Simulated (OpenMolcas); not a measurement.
**Multiconfigurational calculation for Ce³⁺**

System: Ce³⁺, among 12 point charges of −2 e at 2.97 Å, cuboctahedron (Oh), whose field is part of the energies.
Method: state-averaged CASSCF, active space 1 electron in the shell 4f, basis ANO-RCC-VTZP, DKH2 scalar Hamiltonian, spin-orbit coupling by RASSI with atomic mean-field integrals (OpenMolcas).

## Summary

| quantity | value |
| --- | --- |
| outcome | converged |
| energy of the lowest spin-free term | −8864.87946 hartree |
| energy of the lowest spin-orbit level | −8864.88542 hartree |
| largest spread among components of a term | 0.0 cm⁻¹ |
| hardware | 1 CPU thread, shared host |
| wall time | 20 s |

## Remarks

To bear in mind: point charges have no covalency.

## Input
```
&GATEWAY
Coord
1

Ce 0.0 0.0 0.0
Basis=ANO-RCC-VTZP
Group=XYZ
NoMove
AngMom=0.0 0.0 0.0
AMFI
XField
6 Angstrom 0
2.100107 2.100107 0.000000 -2.000000
2.100107 -2.100107 0.000000 -2.000000
0.000000 2.100107 2.100107 -2.000000
0.000000 2.100107 -2.100107 -2.000000
2.100107 0.000000 2.100107 -2.000000
2.100107 0.000000 -2.100107 -2.000000
&SEWARD
&RASSCF
FileOrb=start.orb
Symmetry=2
Spin=2
nActEl=1 0 0
Inactive=15 12
Ras2=0 7
CIRoot=7 7 1
SDav=7
CIMx=300
Iter=120 100
PrWF=0.3
OrbListing=Nothing
MaxOrb=0
SupSym
0
1
21 13 14 15 16 17 18 19 29 30 31 32 33 34 35 36 37 38 39 40 41 42
LevShft=1.5
>>> COPY $Project.JobIph JOB001
&RASSI
NrOfJobIphs=1 7
1 2 3 4 5 6 7
IphNames
JOB001
EJob
SpinOrbit
DIPRint=1.0
SOCoupling=1000.0
Subsets=2
Property=9
'ANGMOM' 1 'ANGMOM' 2 'ANGMOM' 3 'MLTPL  1' 1 'MLTPL  1' 2 'MLTPL  1' 3
'AMFI' 1 'AMFI' 2 'AMFI' 3
SOProperty=3
'ANGMOM' 1 'ANGMOM' 2 'ANGMOM' 3
```

The file start.orb holds starting orbitals from an earlier step. A driver script formed the levels outside the program, from RASSI's spin-orbit matrix and the active-space energies, averaged over the components of each term or state.

Run as:
```bash
OMP_NUM_THREADS=1 MOLCAS_MEM=2252 MOLCAS_PROJECT=a pymolcas a.inp > a.log  # once for each step of the input, in one work folder
```

## The program's output (extracts)
```
--- SEWARD ---
Basis set label: CE.ANO-RCC...8S7P5D3F2G1H.

      Electronic valence basis set:
      ------------------
      Associated Effective Charge  58.000000 au
      Associated Actual Charge     58.000000 au
      Nuclear Model: Point charge

      Shell  nPrim  nBasis  Cartesian Spherical Contaminant
         s      25       8        X
         p      22       7        X
         d      15       5                 X
         f      11       3                 X
         g       4       2                 X
         h       2       1                 X
                  Relativistic Douglas-Kroll-Hess integrals:
                    - DKH order of Hamiltonian: 2
                    - DKH order of Properties : 0
                  Atomic mean-field integrals
--- RASSCF ---
Wave function specifications:
      -----------------------------

      Number of closed shell electrons          54
      Number of electrons in active shells       1
      Max number of holes in RAS1 space          0
      Max nr of electrons in RAS3 space          0
      Number of inactive orbitals               27
      Number of active orbitals                  7
      Number of secondary orbitals              70
      Spin quantum number                      0.5
      State symmetry                             2
Orbital specifications:
      -----------------------

      Symmetry species                           1   2
                                                ag  au
      Frozen orbitals                            0   0
      Inactive orbitals                         15  12
      Active orbitals                            0   7
      RAS1 orbitals                              0   0
      RAS2 orbitals                              0   7
      RAS3 orbitals                              0   0
      Secondary orbitals                        36  34
      Deleted orbitals                           0   0
      Number of basis functions                 51  53
      Number of CSFs                             7
      Number of root(s) required                 7
      Iter CI   SX   CI       RASSCF       Energy    max ROT     max BLB   max BLB  Level Ln srch  Step   QN
          iter iter root      energy       change     param      element    value   shift minimum  type update
 Nr of preliminary CI iterations:   1
      Total energies have been shifted. Add                -8000.00 au
        1   1   11    0  -864.85642010    0.00E+00   6.16E-02   10  23 2 -9.38E-02*  0.63   0.00    SX    NO
        2   1   10    0  -864.87640348   -2.00E-02*  5.92E-03   12  22 2  2.46E-02*  0.72   0.00    SX    NO
        3   1    9    0  -864.87827308   -1.87E-03* -3.13E-03   11  21 2  1.09E-02*  0.71   0.00    SX    NO
        4   1    8    0  -864.87863790   -3.65E-04* -2.24E-03   11  27 2 -6.37E-03*  0.72   0.00    SX    NO
        5   1    7    0  -864.87875463   -1.17E-04* -3.31E-03   12  28 2 -3.95E-03*  0.72   2.50    LS   YES
        6   1    8    0  -864.87883002   -7.54E-05*  1.37E-03   12  22 2 -2.90E-03*  0.72   1.15    QN   YES
        7   1    7    0  -864.87885717   -2.72E-05* -1.52E-03   12  22 2 -2.51E-03*  0.72   2.12    LS   YES
        8   1    8    0  -864.87886765   -1.05E-05*  7.50E-04   11  21 2 -2.07E-03*  0.72   1.01    QN   YES
        9   1    7    0  -864.87887448   -6.83E-06*  1.98E-04   11  21 2 -4.62E-04*  0.72   1.22    QN   YES
       10   1    6    0  -864.87887485   -3.74E-07* -3.76E-05   15  16 1  5.45E-05   0.72   1.03    QN   YES
       11   1    5    0  -864.87887486   -6.32E-09  -1.42E-05   15  16 1  1.71E-05   0.72   1.31    QN   YES
      Convergence after 11 iterations
       12   1    5    0  -864.87887486   -4.87E-10  -1.42E-05   10  23 2  1.33E-06   0.72   1.31    QN   YES
      Natural orbitals and occupation numbers for root  1
      sym 2:   1.000000   0.000000  -0.000000   0.000000   0.000000   0.000000   0.000000
      Natural orbitals and occupation numbers for root  2
      sym 2:   0.000000   0.000000   1.000000   0.000000   0.000000  -0.000000   0.000000
      Natural orbitals and occupation numbers for root  3
      sym 2:  -0.000000   0.000000  -0.000000  -0.000000   0.000000  -0.000000   1.000000
::    RASSCF root number  1 Total energy:  -8864.87946458
::    RASSCF root number  2 Total energy:  -8864.87946458
::    RASSCF root number  3 Total energy:  -8864.87946458
::    RASSCF root number  4 Total energy:  -8864.87845121
::    RASSCF root number  5 Total energy:  -8864.87845121
::    RASSCF root number  6 Total energy:  -8864.87845121
::    RASSCF root number  7 Total energy:  -8864.87837664
--- RASSI ---
SPIN-FREE ENERGIES:
  (Shifted by EMIN (a.u.) =      -8864.8794645789)

 SF State       Relative EMIN(au)   Rel lowest level(eV)    D:o, cm**(-1)      L_eff

     1             0.0000000000        0.0000000000              0.0000         3.0
     2             0.0000000000        0.0000000000              0.0000         3.0
     3             0.0000000000        0.0000000000              0.0000         3.0
     4             0.0010133641        0.0275750411            222.4077         3.0
     5             0.0010133641        0.0275750411            222.4077         3.0
     6             0.0010133641        0.0275750411            222.4077         3.0
     7             0.0010879364        0.0296042587            238.7744         3.0
     Dipole printing threshold changed to   1.00000000E+00
Eigenvalues of complex Hamiltonian:
   -----------------------------------
  (Shifted by EMIN (a.u.) =      -8864.8794645789)

 SO State       Relative EMIN(au)   Rel lowest level(eV)    D:o, cm**(-1)     J-value

     1            -0.0059506423        0.0000000000              0.0000         1.4
     2            -0.0059506423        0.0000000000              0.0000         1.4
     3            -0.0059506422        0.0000000040              0.0000         2.5
     4            -0.0059506422        0.0000000040              0.0000         2.5
     5            -0.0052561803        0.0188972760            152.4168         2.0
     6            -0.0052561803        0.0188972760            152.4168         2.0
     7             0.0047146542        0.2902175026           2340.7620         2.8
     8             0.0047146542        0.2902175026           2340.7620         2.8
     9             0.0053944209        0.3087148976           2489.9536         2.5
    10             0.0053944209        0.3087148976           2489.9536         2.5
    11             0.0053944211        0.3087149043           2489.9536         3.1
    12             0.0053944211        0.3087149043           2489.9536         3.1
    13             0.0057819973        0.3192613881           2575.0168         2.8
    14             0.0057819973        0.3192613881           2575.0168         2.8
Weights of the five most important spin-orbit-free states for each spin-orbit state.

 SO State  Total energy (au)           Spin-free states, spin, and weights
 -------------------------------------------------------------------------------------------------------
    1        -0.005951       2 0.5  0.3399    3 0.5  0.3161    6 0.5  0.2003    5 0.5  0.0626    4 0.5  0.0539
    2        -0.005951       2 0.5  0.3398    3 0.5  0.3166    6 0.5  0.2005    5 0.5  0.0623    4 0.5  0.0539
    3        -0.005951       1 0.5  0.4286    4 0.5  0.1572    5 0.5  0.1489    3 0.5  0.1393    2 0.5  0.1154
    4        -0.005951       1 0.5  0.4283    4 0.5  0.1573    5 0.5  0.1485    3 0.5  0.1391    2 0.5  0.1159
    5        -0.005256       7 0.5  0.4253    4 0.5  0.1916    5 0.5  0.1916    6 0.5  0.1916    2 0.5  0.0000
    6        -0.005256       7 0.5  0.4253    4 0.5  0.1916    5 0.5  0.1916    6 0.5  0.1916    2 0.5  0.0000
    7         0.004715       1 0.5  0.3333    3 0.5  0.3333    2 0.5  0.3333    4 0.5  0.0000    5 0.5  0.0000
    8         0.004715       1 0.5  0.3333    3 0.5  0.3333    2 0.5  0.3333    4 0.5  0.0000    5 0.5  0.0000
    9         0.005394       4 0.5  0.3393    5 0.5  0.3209    1 0.5  0.1985    3 0.5  0.0647    2 0.5  0.0536
   10         0.005394       4 0.5  0.3397    5 0.5  0.3205    1 0.5  0.1985    3 0.5  0.0645    2 0.5  0.0538
   11         0.005394       6 0.5  0.4324    2 0.5  0.1576    3 0.5  0.1465    5 0.5  0.1346    4 0.5  0.1162
   12         0.005394       6 0.5  0.4324    2 0.5  0.1574    3 0.5  0.1467    5 0.5  0.1350    4 0.5  0.1158
```

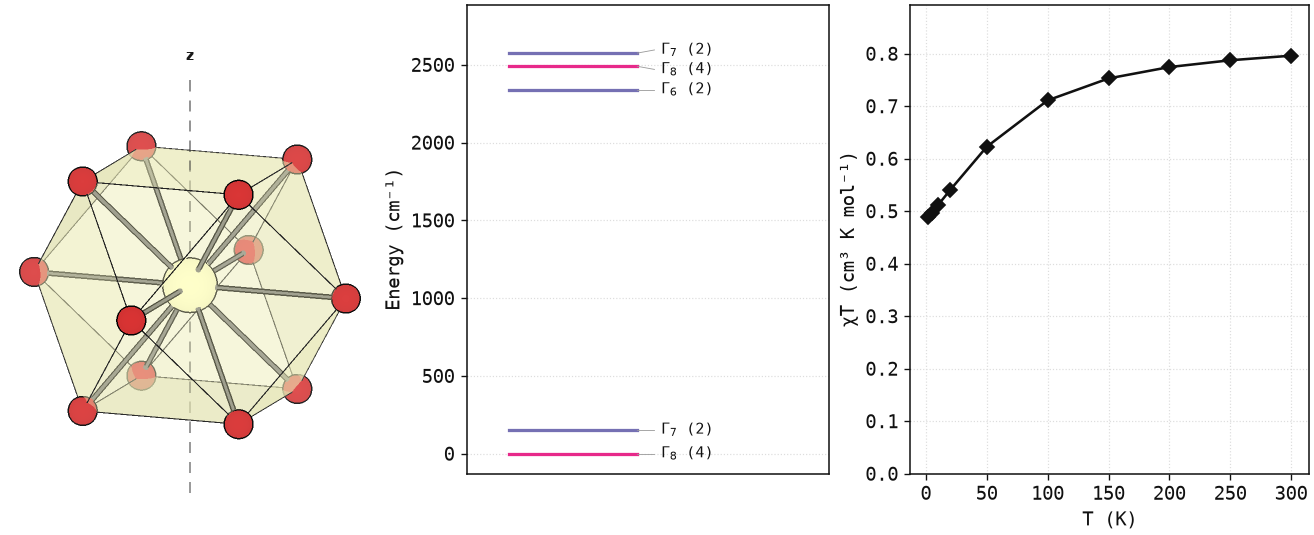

Fig. 1: Ce³⁺ (4f) among 12 point charges of −2 e at 2.97 Å, arranged as: cuboctahedron (Oh), with its levels and susceptibility. Labels give the representation in O, Td, D4 or D3 as the site allows (double group for half-integer spin) where it could be assigned and, in brackets, the degeneracy; spin-free states, where drawn, share the zero of the spin-orbit levels. Powder susceptibility by Van Vleck's formula. The ground level is Γ₈, 4-fold degenerate, 100 % from states of spin multiplicity 2, effective J = 2.50, with |mJ| = 1/2 the largest share (50 %). The next level lies at 152 cm⁻¹ (Γ₇). The lowest J multiplet spreads over 152 cm⁻¹. χT is 0.489 cm³ K mol⁻¹ at 2 K and 0.796 at 300 K, an effective moment of 2.52 μB.
